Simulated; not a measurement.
# Relaxation around P on the O site in BaO

P on the O site in BaO, a crystal with space group Fm3̄m: charge state +1, in a supercell of 54 atoms. The atoms were relaxed with r²SCAN.

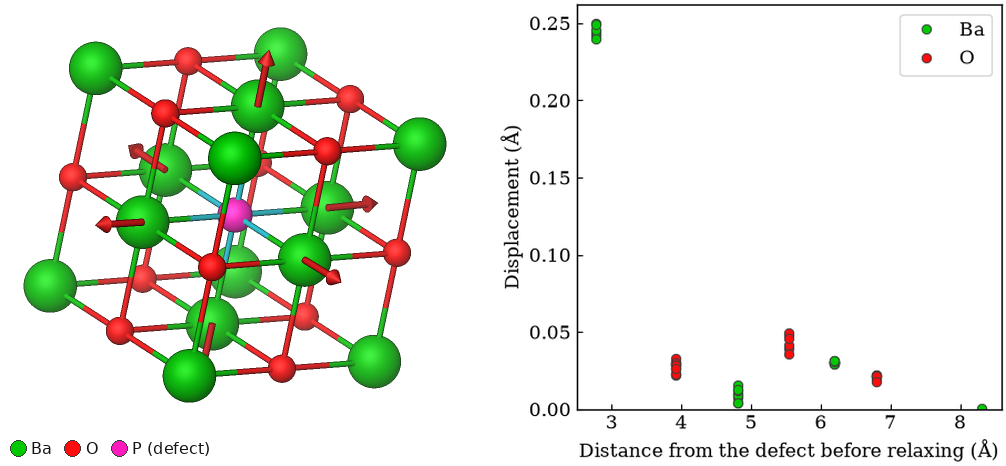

Left: the surroundings of the defect before relaxing, with arrows 6 times as long as the displacements. Right: how far each other atom moves.

The nearest neighbours of the P atom are six Ba. Their distance from it grows from 2.77 to 3.02 Å on average. The largest displacement of another atom is 0.25 Å; beyond 5.9 Å, half the shortest distance between a defect and its periodic image, no atom moves by more than 0.04 Å.

Measured cost: 4 min on 4 threads of Arm Neoverse V1, shared host (relaxation of atoms, r2SCAN, Ba27PO26, 54 atoms, charge +1, k-mesh 1×1×1, cutoff 500 eV).
